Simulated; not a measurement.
# CaSi3Ir (I4mm): phonon-mediated transition temperature, part 2 of 2

What Tc do the phonons of CaSi3Ir (I4mm) give, and how does it depend on μ*? The cell shown first is a relaxed one, from steps not shown here.

DFT PBEsol, scalar-relativistic, plane waves, PAW.

So far, log mean phonon energy ħω_log (meV): step 2 (coupling and resistivity: q 3×3×3, k 9×9×9, scattering …) 19.6.

### Step 3. Resistivity: q 4×4×4, k 12×12×12, scattering 20×20×20

The next rung changes the q mesh, which sets the reach of the force constants and couplings; the k mesh of the density and its response; the scattering mesh, which samples the Fermi surface.

input.yaml

```yaml
crystal:
  lattice:
    - [-2.0853641158, 2.0853641158, 4.9165838051]
    - [2.0853641158, -2.0853641158, 4.9165838051]
    - [2.0853641158, 2.0853641158, -4.9165838051]
  atoms:
    - { symbol: Ca, position: [0.999606579, 0.999606579, 0.0] }
    - { symbol: Si, position: [0.4093247903, 0.4093247903, 0.0] }
    - { symbol: Si, position: [0.2591635511, 0.7591635511, 0.5] }
    - { symbol: Si, position: [0.7591635511, 0.2591635511, 0.5] }
    - { symbol: Ir, position: [0.6468715387, 0.6468715387, 0.0] }
kpoints:
  mp_grid: { grid: [12, 12, 12] }
hamiltonian:
  xc: pbesol
scf:
  occupations: { method: methfessel_paxton, width: 0.2 }
output:
  eigenvalues: true
phonons:
  method: dfpt
  qmesh: [4, 4, 4]
  temperatures: { t_max: 1000, t_step: 50 }
  qpath:
    path:
      - [0.0, 0.0, 0.0]
      - [0.0, 0.0, 0.5]
      - [0.25, 0.25, 0.25]
      - [0.0, 0.5, 0.0]
      - [0.0, 0.0, 0.0]
      - [0.5, 0.5, -0.5]
    npoints: 6
  electrical_resistivity:
    mesh: [20, 20, 20]
    temperatures: [20.0, 50.0, 80.0, 100.0, 150.0, 200.0, 273.0, 300.0, 400.0, 500.0, 600.0, 800.0]
  superconductivity: { mesh: [20, 20, 20] }
```

Started as:

```sh
$ dft run input.yaml --threads 16 --pin off --max-ram 61440MiB --backend cuda --events-out ev --progress --plain --runs-dir out
```

Numbers of over 12 decimals in the logs are rounded to 6 here.

Output:

```text
[...]
Crystal: 5 atoms, lattice volume = 85.524 Å³
Basis set: ecut = 420 eV, 1661 PW (Γ), exchange–correlation on 80×80×80 points (8 copies of the dense FFT grid, shifted against one another)
Bands: 25, of which v1, the nominal top of the filled ones, is band 20 counted from 1 (19 counted from 0)
Symmetry: 8 space group operations
k-points: 163 of 1728 (time reversal used)
[...]
SCF iter   1: F=—  HF=-15460.679165 eV  |F-HF|=—  |Δ(HF+E_count)|=         —  Δρ=4.36e-3  dr2=2.60e-2  ethr=1.77e-3  ⟨swp⟩=7.0  Hψ=20808  notcnv=0
[...]
SCF iter   2: F=—  HF=-15460.675754 eV  |F-HF|=—  |Δ(HF+E_count)|=   3.41e-3  S|Δr|=    0.00e0  Δρ=2.62e-3  dr2=1.09e-2  ethr=6.68e-5  ⟨swp⟩=1.1  Hψ=5397  notcnv=0
[...]
SCF iter  10: F=-15460.672971 eV  HF=-15460.672971 eV  |F-HF|=0.00e0  |Δ(HF+E_count)|=  2.18e-11  S|Δr|=    0.00e0  Δρ=7.54e-8  dr2=6.66e-12  ethr=1.00e-12  ⟨swp⟩=5.4  Hψ=18468  notcnv=0
SCF 1 converged in 10 iterations: F = -15460.672971 eV  dr2 = 6.66e-12
[...]
NSCF: frozen V_eff on 163 k-points, pencils in batches of 32, up to order 100
[...]
NSCF: frozen V_eff on 163 k-points
[...]
SCF 2 converged in 10 iterations: F = -15460.672971 eV  dr2 = 6.64e-12
[...]
SCF converged after 10 iterations
[...]
vibrations of 64 cells: unjudged by the run; compare a larger repeat
[...]
--- Superconductivity: potentials and phonons of a 4×4×4 supercell ---
           mesh         λ    ħω_log (meV)  μ* declared at (meV)
       20×20×20    0.5544          19.665               26.004
       10×10×10    0.5433          19.927               26.082
          5×5×5    0.4645          20.213               26.180
  λ by the species' shares of the modes' patterns: Ca 0.0965, Si 0.2983, Ir 0.1596
[...]
0.08      5.107         5.265         4.717         4.720         4.890         4.891          4.886
      0.10      4.052         4.165         3.615         3.617         3.779         3.780          3.778
      0.12      3.114         3.194         2.686         2.684         2.838         2.837          2.837
      0.13      2.693         2.758         2.285         2.281         2.430         2.426          2.428
      0.14      2.303         2.357         1.925         1.918         2.062         2.056          2.060
      0.16      1.624         1.659         1.321         1.310         1.441         1.431          1.437
      0.20      0.663         0.675         0.527         0.512         0.608         0.594          0.601
[...]
vibrations of 64 cells: unjudged by the run; compare a larger repeat
[...]
```

Wall time 3.7 min (1 × NVIDIA GB200 with 16 threads of Arm Neoverse V2, shared host); peak memory 15 GiB.

This step gave:

```
zero-point energy                                 : 0.2092 eV/cell
highest frequency, solved or plainly interpolated : 439.1 cm⁻¹
Debye temperature (second moment)                 : 462 K
resistivity at 300 K                              : 29.69 μΩ cm, mean of the axes
coupling constant λ                               : 0.5544
density of states at the Fermi level              : 0.9591 states/eV a spin and cell
log mean phonon energy ħω_log                     : 19.67 meV
transport coupling constant λ_tr                  : 0.5445, 0.5445, 0.5478 (xx, yy, zz)
Drude plasma energy                               : 4.292, 4.292, 4.823 eV (xx, yy, zz)
resistivity times mean free path                  : 16.44, 16.44, 13.01 × 10⁻¹⁶ Ω m² (xx, yy, zz)
second-moment phonon energy ħω₂                   : 26.00 meV
```

Transition temperatures:

```csv
μ*,McMillan Tc (K),Allen–Dynes Tc (K),isotropic Fermi-surface Tc (K),isotropic full bandwidth Tc (K),anisotropic Fermi-surface Tc (K),anisotropic full bandwidth Tc (K),anisotropic narrow window Tc (K)
0.08,5.11,5.26,4.72,4.72,4.89,4.89,4.89
0.1,4.05,4.17,3.62,3.62,3.78,3.78,3.78
0.12,3.11,3.19,2.69,2.68,2.84,2.84,2.84
0.13,2.69,2.76,2.29,2.28,2.43,2.43,2.43
0.14,2.3,2.36,1.93,1.92,2.06,2.06,2.06
0.16,1.62,1.66,1.32,1.31,1.44,1.43,1.44
0.2,0.663,0.675,0.527,0.512,0.608,0.594,0.601
```

The Eliashberg function α²F has structure finer than the step of the table below, so its rows give means over 2.5 meV, whole bins alone (the curve runs from 0.213 to 54.3 meV). Peaks (meV: height): α²F 10.43: 0.217, 17.23: 0.351, 19.36: 0.352, 26.17: 0.239, 30.85: 0.771, 37.23: 0.448, 47.02: 0.616; α²F tr 15.53: 0.234, 17.23: 0.353, 19.36: 0.370, 24.47: 0.230, 30.85: 0.773, 37.23: 0.451, 47.02: 0.581.

The Eliashberg function α²F by phonon energy; means over each step:

| phonon energy (meV) | α²F | α²F tr |
| --- | --- | --- |
| 2.5 | 0.00290 | 0.00132 |
| 5.0 | 0.0136 | 0.00924 |
| 7.5 | 0.0399 | 0.0351 |
| 10.0 | 0.147 | 0.151 |
| 12.5 | 0.0980 | 0.110 |
| 15.0 | 0.109 | 0.122 |
| 17.5 | 0.125 | 0.131 |
| 20.0 | 0.246 | 0.252 |
| 22.5 | 0.136 | 0.127 |
| 25.0 | 0.204 | 0.195 |
| 27.5 | 0.0247 | 0.0199 |
| 30.0 | 0.246 | 0.248 |
| 32.5 | 0.176 | 0.158 |
| 35.0 | 0.252 | 0.240 |
| 37.5 | 0.300 | 0.290 |
| 40.0 | 0.0156 | 0.0114 |
| 42.5 | 0 | 0 |
| 45.0 | 0.0159 | 0.0181 |
| 47.5 | 0.226 | 0.221 |
| 50.0 | 0.0886 | 0.0852 |
| 52.5 | 0.0640 | 0.0621 |

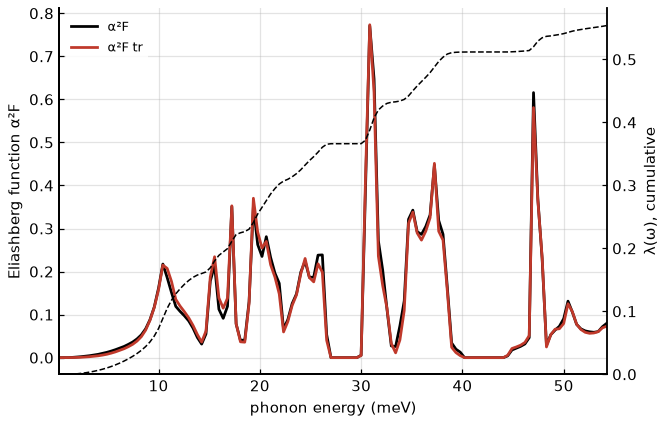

Eliashberg function α²F against phonon energy. The dashed line is the running λ.

The Eliashberg function α²F has structure finer than the step of the table below, so its rows give means over 5 meV, whole bins alone (the curve runs from 0.213 to 54.3 meV). Peaks (meV: height): α²F 19.4: 0.352, 30.8: 0.771, 37.2: 0.448, 47.0: 0.616; Ca 17.2: 0.0695, 19.4: 0.236, 20.6: 0.201, 31.3: 0.0372; Si 17.2: 0.199, 30.8: 0.692, 37.2: 0.406, 47.0: 0.568; Ir 10.4: 0.164, 15.5: 0.132, 17.2: 0.0825, 47.0: 0.0464.

Table of Eliashberg function α²F by phonon energy; means over each step:

| phonon energy (meV) | α²F | Ca | Si | Ir |
| --- | --- | --- | --- | --- |
| 5 | 0.0153 | 0.00159 | 0.00412 | 0.00959 |
| 10 | 0.116 | 0.00437 | 0.0268 | 0.0847 |
| 15 | 0.117 | 0.0119 | 0.0440 | 0.0610 |
| 20 | 0.181 | 0.113 | 0.0565 | 0.0118 |
| 25 | 0.144 | 0.0426 | 0.0950 | 0.00659 |
| 30 | 0.198 | 0.0124 | 0.177 | 0.00869 |
| 35 | 0.228 | 0.0139 | 0.203 | 0.0110 |
| 40 | 0.0695 | 0.00342 | 0.0617 | 0.00446 |
| 45 | 0.0841 | 1.3e-4 | 0.0780 | 0.00601 |
| 50 | 0.0979 | 2.4e-4 | 0.0924 | 0.00519 |

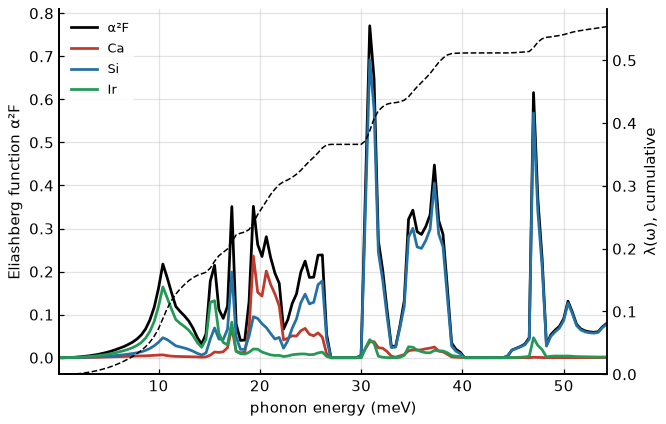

Eliashberg function α²F, plotted against phonon energy. The dashed line is the running λ.

Anisotropic full-bandwidth solution, weighted at the Fermi level. Gaps:

```
 mu*  T (K)  mean gap (meV)  5 % (meV)  95 % (meV)  mean Z
 0.1  0.945           0.571      0.496       0.644    1.54
 0.1   1.89           0.545      0.474       0.616    1.54
 0.1   2.84           0.441      0.383       0.499    1.54
 0.1    3.4           0.299      0.259       0.339    1.54
0.13  0.607           0.362      0.308       0.415    1.54
0.13   1.21           0.346      0.294       0.396    1.54
0.13   1.82           0.279      0.237       0.321    1.54
0.13   2.18           0.189       0.16       0.217    1.55
0.16  0.358           0.211      0.175       0.246    1.55
0.16  0.716           0.202      0.167       0.235    1.55
0.16   1.07           0.162      0.134       0.189    1.55
0.16   1.29            0.11     0.0906       0.128    1.55
```

The dTc/da2F by phonon energy:

| phonon energy (meV) | dTc/da2F (K/meV) |
| --- | --- |
| 5 | 4.49 |
| 10 | 3.11 |
| 15 | 2.36 |
| 20 | 1.88 |
| 25 | 1.55 |
| 30 | 1.32 |
| 35 | 1.14 |
| 40 | 0.996 |
| 45 | 0.883 |
| 50 | 0.789 |

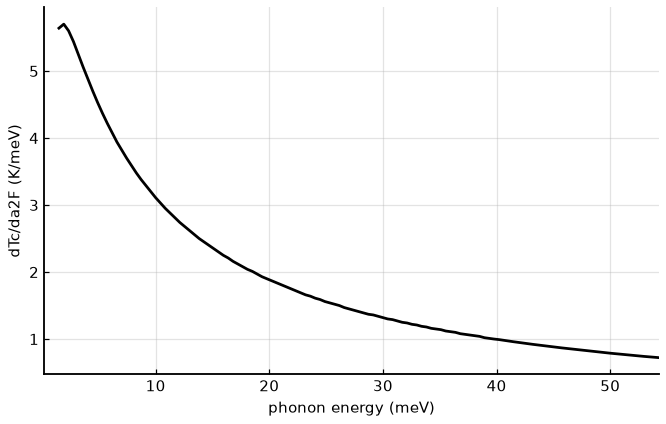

dTc/da2F against phonon energy.

The share of the Fermi-level states by lambda of a state:

```csv
lambda of a state,share of the Fermi-level states
0.458,0.005
0.475,0.0353
0.492,0.078
0.509,0.146
0.526,0.146
0.544,0.0921
0.561,0.175
0.578,0.0967
0.595,0.157
0.612,0.013
0.629,0.0147
0.646,0.0027
0.663,0.0053
0.680,5.0e-4
0.698,0.0021
0.715,5.0e-4
0.732,1.0e-4
0.749,0.0044
0.766,0
0.783,0.0061
0.800,0.0067
0.817,0.0031
0.834,0.0077
0.851,0.0017
```

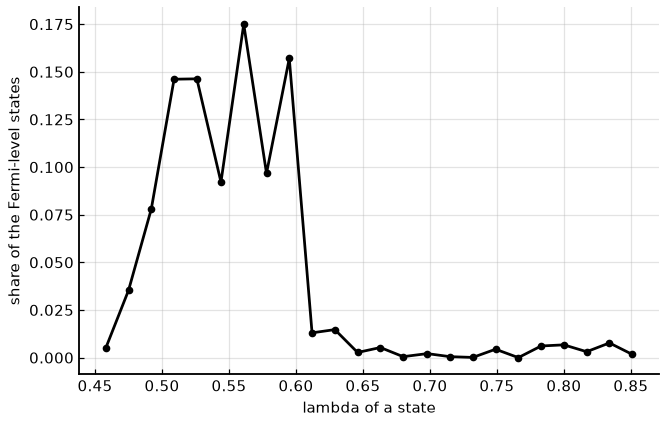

Share of the Fermi-level states against lambda of a state.

### Step 4. Summary of results

```
meshes                                 : q 4×4×4, k 12×12×12, scattering 20×20×20
coupling constant λ                    : 0.554
log mean phonon energy ħω_log          : 19.7 meV
Allen–Dynes Tc at μ* = 0.1             : 4.17 K
Allen–Dynes Tc at μ* = 0.13            : 2.76 K
anisotropic Eliashberg Tc at μ* = 0.1  : 3.78 K
anisotropic Eliashberg Tc at μ* = 0.13 : 2.43 K
```

In words: In the last run (PBEsol, q 4×4×4, k 12×12×12, scattering 20×20×20), with λ = 0.55 and ħω_log = 19.7 meV, Tc at μ* = 0.13 is 2.7 K by McMillan's formula, 2.8 K by Allen and Dynes's and 2.4 K by the anisotropic Eliashberg equations. Allen and Dynes's formula meets the measured 3.3 K at μ* near 0.12. Raising μ* from 0.10 to 0.16 lowers the Allen–Dynes value from 4.2 to 1.7 K. The mean gap at a quarter of Tc gives 2Δ/k_B Tc = 3.46, against 3.53 in weak-coupling theory. The gap spreads from 0.31 to 0.41 meV over nine tenths of the Fermi surface. By the run's own test λ is not converged in the fine mesh: it moves by 2 % between the two finest. The run's transport test calls it not converged in the mesh; ρ(300 K) moves by 3 % in the component that moves most. λ of these runs moves by 2 to 2 % between their two finest meshes, and Tc by more, so small gaps between the runs or to the measured value rank nothing. Over the runs, λ takes the values 0.540 and 0.554, in the order shown. No spin–orbit coupling, which matters for Ir. μ* is a typed number, phonons are harmonic, and spin fluctuations are left out; at μ* = 0.13 McMillan's formula turns 1 % in λ into about 4.2 % in Tc.

Comparison with the measured values:

```
                                                   quantity  measured  Allen–Dynes, PBEsol, q 3×3×3, fine 16×16×16  Eliashberg, PBEsol, q 3×3×3, fine 16×16×16  Allen–Dynes, PBEsol, q 4×4×4, fine 20×20×20  Eliashberg, PBEsol, q 4×4×4, fine 20×20×20
superconducting transition temperature (μ* = 0.13) (kelvin)       3.3                               2.45 (-25.8 %)                              2.16 (-34.5 %)                               2.76 (-16.4 %)                              2.43 (-26.4 %)
```

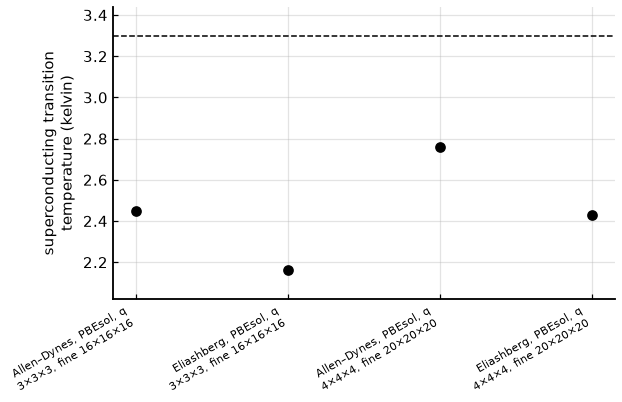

The superconducting transition temperature by level; the dashed line is the measured value.

Measured values from arxiv:1208.4226 (2012).

**Verdict.** For the superconducting transition temperature, of the levels listed nearest comes Allen–Dynes, PBEsol, q 4×4×4, fine 20×20×20 (-16.4 %, fair agreement) and farthest Eliashberg, PBEsol, q 3×3×3, fine 16×16×16 (-34.5 %, a clear miss). Limits of convergence are named above.

[Logs are printed without paths, hosts, clocks, repeated set-up lines and the standing remarks that a program may print on its own settings, such as how far it seeks lower states.]

[Hosts, paths, dates, database ids (printed as entryN), source tags and the programs' standing remarks are cut or masked in the printed files.]
